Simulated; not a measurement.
# Unfolded bands of Cs₂LiYCl₆

Cs₂LiYCl₆ (space group Fm3̄m, No. 225); a = 10.486 Å. The primitive cell is twice as large as that of a simpler lattice with five atoms a cell, if the elements that take turns on its sites are counted as one. Each dot is a state; its area is the share of a small-cell state that it holds at that k. Computed with LDA (a plane-wave cutoff of 420 eV and 4 × 4 × 4 k-points). Zero is the highest filled state on the path. Labels are those of the small cell's zone, taken as ideal.

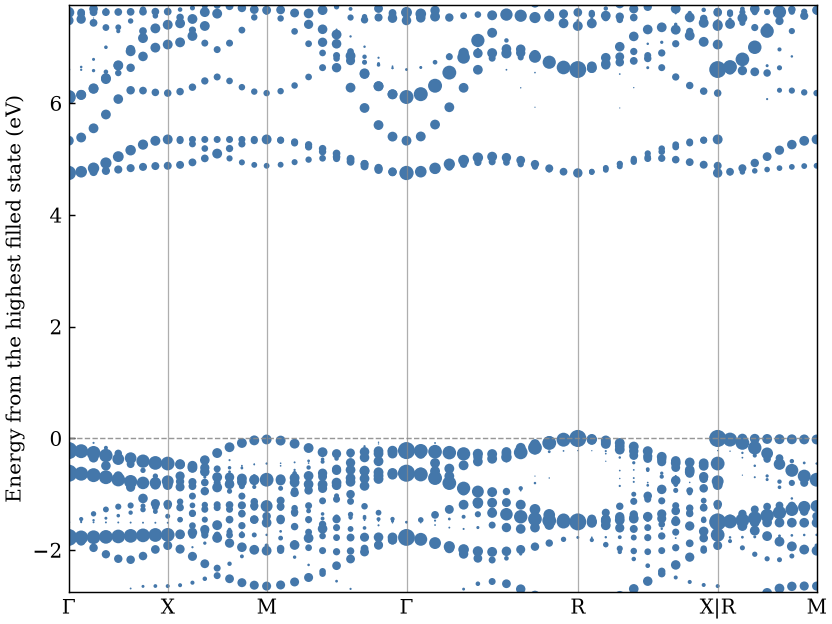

Between −2.8 eV and the highest filled state on the path, 75 % of the weight lies in levels that hold at least 0.8 of a state (levels at one energy counted together), and 10 % in levels under half. The small cell's filled bands are therefore still easy to follow. The gap on this path is 4.75 eV.

**Why are some of the bands faint?** The true cell is two times as large, so two wave vectors of the small cell fold onto one, and the order mixes their states. A state's shares over them add up to one. A state that is faint here has its weight at the others. Shares near one half mark states that the order mixes from the two.

Gaps from this functional are too small as a rule. Spin–orbit coupling is left out.

The run (SCF, states at listed k-points, bands and DOS, LDA, Cs2LiYCl6, 10 atoms, k-mesh 4×4×4, cutoff 420 eV, dense mesh 6×6×6) took 23 s on 4 threads of Intel Xeon Platinum 8259CL at 2.50GHz (Skylake/Cascade Lake), shared host.
